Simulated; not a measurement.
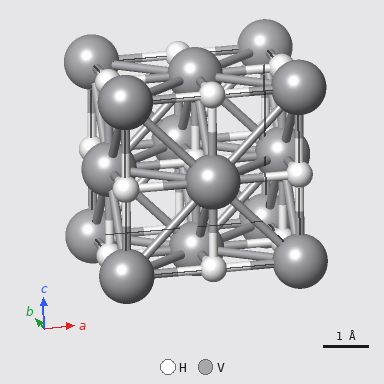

Ball-and-stick drawing of the structure, looking slightly off an axis. The edges of the drawn cell (a repeat of the simulation cell) are marked. Cell: a = 3.944 Å, b = 3.944 Å, c = 3.951 Å, α = 87.57°, β = 87.57°, γ = 90.00°.

Characterise what is shown.

- Chemical formula VH.
- Strictly the space group is C2/m (No. 12, within 0.01 Å). It is a distorted form of a face-centred cubic structure, space group Fm-3m (No. 225) within 0.25 Å: rock salt (NaCl type).
- The cell comprises 4 formula units: 4 V, 4 H.

It goes back to a structure listed in the Materials Project. The cell was then strained or its atoms displaced on purpose. The program was used for an electronic-structure calculation on it.

Run time: the PBE single point behind this (4 atoms in its input) took 11 s of wall time on one thread (processor not recorded). The program was a development build.
